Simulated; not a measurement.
# Bands, cutoff and cost in G0W0 for SrZrO3 (P4mm), part 2 of 2

Wanted: a G0W0 gap for SrZrO3 (P4mm) that is converged in bands and cutoff, or an estimate of the limit.

G0W0 on LDA, plane waves, PAW; PAW set soft_1. Known limits of the many-body steps: not at the basis limit; no spin-orbit coupling; coarse k mesh.

So far. Step 4 (590 empty bands, screening to 230 eV): Against the run with 4×4×4 mesh, 274 empty bands, screening to 138 eV, PAW set soft_1 files, the gap moves by +0.09 eV.

## (5) Changing the frequency model: 4×4×4 mesh, 274 empty bands, screening to 138 eV, plasmon pole, PAW set soft_1 files

A plasmon pole stands in for the full frequency dependence of the screening; this run shows what that costs in accuracy. Bands and cutoff differ from the step before, so it is read against an earlier run that matches them.

Contents of input.yaml:

```yaml
crystal:
  lattice:
    - [4.176861, 0.0, 0.0]
    - [0.0, 4.176861, 0.0]
    - [0.0, 0.0, 4.274988]
  atoms:
    - { symbol: Sr, position: [0.5, 0.5, 0.558984] }
    - { symbol: Zr, position: [0.0, 0.0, 0.004599] }
    - { symbol: O, position: [0.0, 0.0, 0.479002] }
    - { symbol: O, position: [0.5, 0.0, 0.950708] }
    - { symbol: O, position: [0.0, 0.5, 0.950708] }
kpoints:
  mp_grid: { grid: [4, 4, 4] }
hamiltonian:
  xc: lda
  pseudopotentials: { kind: paw, paw: { folder: soft_1 }, xc_functional: pbe }
scf:
  occupations: { method: fixed }
gw:
  n_empty_bands: 274
  ecut_chi: 138
  qp_bands: [v2, c2]
  qp_kpoints: band_edges
  screening: { model: godby_needs }
```

Started as:

```bash
$ dft run input.yaml --threads 3 --pin off --max-ram 92160MiB --backend cuda --events-out ev --progress --plain --runs-dir out --devices 1 --max-vram 13GiB
```

Numbers of over 12 decimals in the logs are rounded to 6 here.

The log of the run:

```text
GPUs: using 1 of 1 available (devices: 1).
[...]
GPU FFT provider: cuFFT
GPU libraries: cuBLAS 13.8.2, cuFFT 12.4.0, cuSOLVER 12.3.4
Crystal: 5 atoms, lattice volume = 74.582 Å³
Basis set: ecut = 420 eV, 1407 PW (Γ)
Bands: 25, of which v1, the nominal top of the filled ones, is band 20 counted from 1 (19 counted from 0)
Symmetry: 8 space group operations
[...]
k-points: 18 of 64 (time reversal used)
[...]
1    22     12.6859   -11.2853    -4.8253   -17.5311  0.8164    14.1167    14.1064  root
[...]
17    19      7.9710   -25.3463     4.4129   -20.4852  0.7680     7.5215     7.5228  root
    17    20      7.9710   -25.3463     4.4129   -20.4852  0.7680     7.5215     7.5228  root
    17    21     14.0868    -8.1417    -4.5579   -14.0400  0.8344    15.4367    15.4272  root
    17    22     14.0868    -8.1417    -4.5579   -14.0400  0.8344    15.4367    15.4272  root
[key lines of the parts left out:]
SCF converged after 8 iterations
Free energy (F): -9196.697716 eV
Fermi energy:    7.982274 eV
```

Elapsed: 27 s, on 1 × NVIDIA H100 80GB HBM3 (shared by 6 runs) with 3 threads of AMD EPYC 7R13 (Zen 3), shared host; peak memory 1.6 GiB; 37 s of CPU time.

Numbers from this step:

```yaml
bands_summed: 294
plasmon_pole_fit_frequency: 27.19 eV
rpa_eps_infinity_on_this_mesh_eigenvalues: 4.396, 4.405, 4.405
plane_waves_in_the_screening_matrix: 257
g0w0_gap_on_the_mesh: 4.962 eV
k_of_the_valence_top: 0, -0.5, -0.5
k_of_the_conduction_bottom: 0, 0, 0
starting_gap_on_the_mesh: 3.220 eV
least_direct_g0w0_gap_on_the_computed_points: 5.356 eV
```

Against the run with 4×4×4 mesh, 274 empty bands, screening to 138 eV, PAW set soft_1 files, the gap moves by −0.02 eV.

## (6) Changing the files: 4×4×4 mesh, 274 empty bands, screening to 138 eV, hard PAW files

Other atomic data (hard PAW) test the pseudisation: the cutoff goes from 420 to 930 eV, with the same valence electrons.

This step: G0W0 on LDA, plane waves, PAW.

input.yaml, as its differences from that of step 5:

```diff
@@ -15,3 +15,3 @@
   xc: lda
-  pseudopotentials: { kind: paw, paw: { folder: soft_1 }, xc_functional: pbe }
+  pseudopotentials: { kind: paw, source: dft }
 scf:
@@ -23,2 +23,2 @@
   qp_kpoints: band_edges
-  screening: { model: godby_needs }
+  screening: { model: contour_deformation }
```

The log of the run:

```text
GPUs: using 1 of 1 available (devices: 1).
[...]
GPU FFT provider: cuFFT
GPU libraries: cuBLAS 13.8.2, cuFFT 12.4.0, cuSOLVER 12.3.4
Crystal: 5 atoms, lattice volume = 74.582 Å³
Basis set: ecut = 930 eV, 4817 PW (Γ)
Bands: 25, of which v1, the nominal top of the filled ones, is band 20 counted from 1 (19 counted from 0)
Symmetry: 8 space group operations
[...]
k-points: 18 of 64 (time reversal used)
[...]
1    22     12.6741   -11.2882    -4.9363   -17.5353  0.7882    14.0073    13.9849  root
[...]
17    19      7.9625   -25.3460     4.3173   -20.4862  0.7411     7.4158     7.4200  root
    17    20      7.9625   -25.3460     4.3173   -20.4862  0.7411     7.4158     7.4200  root
    17    21     14.0765    -8.1269    -4.6118   -14.0240  0.8107    15.3823    15.3618  root
    17    22     14.0765    -8.1269    -4.6118   -14.0240  0.8107    15.3823    15.3618  root
[key lines of the parts left out:]
SCF converged after 8 iterations
Free energy (F): -9197.819556 eV
Fermi energy:    7.974179 eV
```

Elapsed: 45 s, on 1 × NVIDIA H100 80GB HBM3 (shared by 6 runs) with 3 threads; peak memory 1.8 GiB.

This step gave:

* bands summed: 294
* RPA ε∞ on this mesh (eigenvalues): 4.398, 4.407, 4.407
* plane waves in the screening matrix: 257
* G0W0 gap on the mesh: 4.995 eV
* k of the valence top: 0, -0.5, -0.5
* k of the conduction bottom: 0, 0, 0
* starting gap on the mesh: 3.212 eV
* least direct G0W0 gap on the computed points: 5.394 eV

Against the run with 4×4×4 mesh, 274 empty bands, screening to 138 eV, PAW set soft_1 files, the gap moves by +0.011 eV.

## (7) The runs together

Times are wall times on 1 × NVIDIA H100 80GB HBM3 (shared by 6 runs) with 3 threads of AMD EPYC 7R13 (Zen 3), shared host, good to a factor of about two.

```
 mesh           files            frequency  bands summed  cutoff (eV)  start (eV)  G0W0 (eV)  time  host memory (GiB)
4×4×4  PAW set soft_1  contour deformation           117           69       3.220      4.958  18 s                1.1
4×4×4  PAW set soft_1  contour deformation           294          138       3.220      4.984  29 s                1.4
4×4×4  PAW set soft_1  contour deformation           610          230       3.220      5.071  57 s                2.5
4×4×4  PAW set soft_1         plasmon pole           294          138       3.220      4.962  27 s                1.6
4×4×4        hard PAW  contour deformation           294          138       3.212      4.995  45 s                1.8
```

The parts of the quasiparticle energy at the two band edges (eV; QP = start + Σx + Σc − Vxc):

```
      run               edge  start      Σx     Σc     Vxc     Z     QP
117 bands        valence top   7.98  -25.34   4.65  -20.48  0.75   7.77
117 bands  conduction bottom  11.20   -9.52  -4.63  -15.68  0.81  12.73
294 bands        valence top   7.98  -25.34   4.34  -20.48  0.74   7.46
294 bands  conduction bottom  11.20   -9.52  -4.91  -15.68  0.81  12.45
610 bands        valence top   7.98  -25.34   4.13  -20.48  0.74   7.26
610 bands  conduction bottom  11.20   -9.52  -5.03  -15.68  0.81  12.33
```

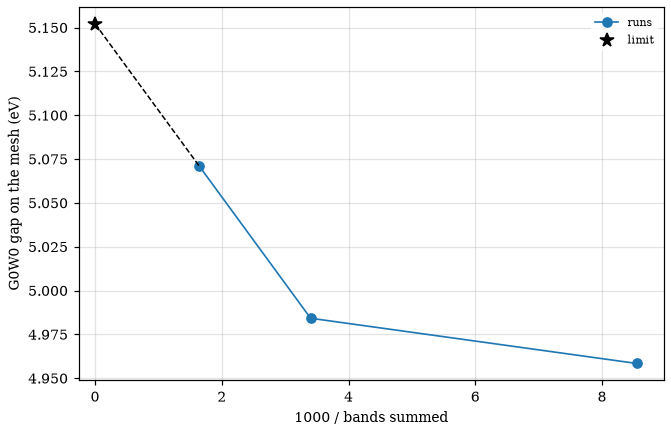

The gap against one over the number of bands; the dashed line carries the two highest rungs to the limit.

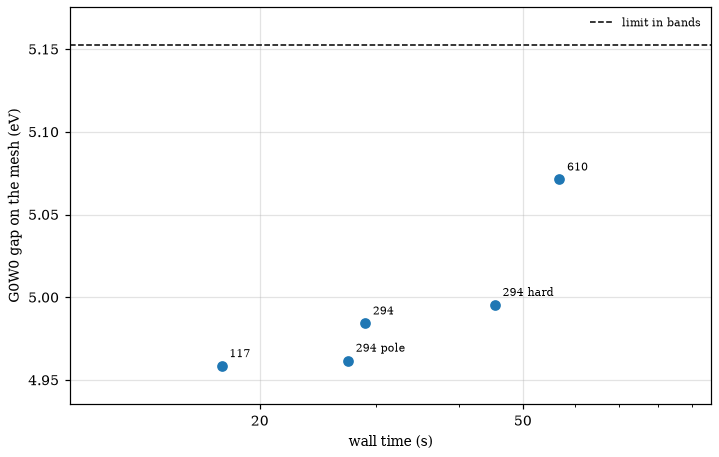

Result against wall time.

## (8) Outcome

| Item | Value |
| --- | --- |
| 117 bands, 69 eV | 4.958 eV |
| 294 bands, 138 eV | 4.984 eV |
| 610 bands, 230 eV | 5.071 eV |
| estimated limit in bands and cutoff | 5.15 eV |
| mesh and start | 4×4×4, LDA |

What this shows: A line in one over the bands through the two highest rungs gives 5.15 eV, +0.08 eV from the top rung; the pair below gives 5.00 eV, so the estimate is still climbing. The rungs stand 0.19 eV (117 bands), 0.17 eV (294 bands) and 0.08 eV (610 bands) from it. From 117 to 610 bands the gap moves by +0.11 eV while the time grows 3.2-fold. Σc changes by −0.51 eV at the valence top and −0.40 eV at the conduction bottom, so the levels themselves move more than the gap between them. The plasmon-pole model gives −0.02 eV against contour deformation, 1 % of the correction, and saved no time in this program. Hard PAW files move the gap by +0.01 eV at equal bands and cutoff, −0.01 eV of it in the start. The 4×4×4 mesh is coarse for this cell (its supercell is 17 Å along the shortest edge). The RPA ε∞ on it, from the LDA start, is 4.38 and 4.39; such meshes misread the long-range screening, most where the gap is narrow. The many-body steps are scalar-relativistic: spin-orbit coupling is not in them.

[Paths, hosts, dates, memory and timing lines, banners, echoed tables and standing remarks are left out of the program output.]

[Logs are printed without paths, hosts, clocks, repeated set-up lines and the standing remarks that a program may print on its own settings, such as how far it seeks lower states.]

[Runs of the session that timed out or met a known fault of the program may be left out.]

[Cells called generated may have been cut or substituted from an entry of the Crystallography Open Database or the Materials Project.]

[Hosts, paths, dates, database ids (printed as entryN), source tags and the programs' standing remarks are cut or masked in the printed files.]
